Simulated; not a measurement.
# Which axis? Three views of BiTeI

BiTeI in the trigonal space group P3m1, a = 4.261 Å and c = 6.594 Å. The picture shows the structure after relaxing cell and atoms with PBEsol with D3(BJ) dispersion.

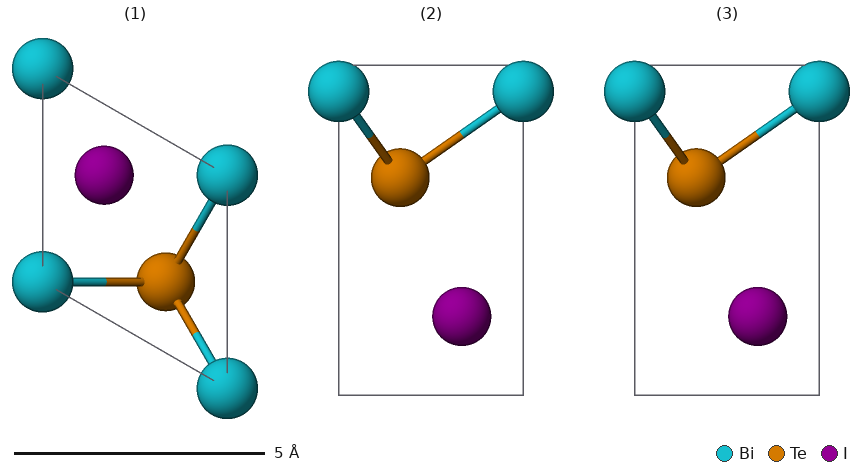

## Questions

1. Which panel looks down c?

## Answers

1. Panel (1). Down c the outline of a hexagonal cell is a rhombus with angles of 60° and 120°, 4.26 Å on a side. The other two show rectangles of 3.69 by 6.59 Å, since a and b make an angle of 120° and so one of them is seen foreshortened.

Atoms that lie behind one another merge in such a view: the 6 balls drawn show at 4 places down a, 4 places down b and 6 places down c.

Cost of the run (cell relaxation, PBEsol+D3(BJ), BiTeI, 3 atoms, k-mesh 9×9×4, cutoff 420 eV): 9.2 s of wall time on 8 threads of Arm Neoverse N1, shared host.
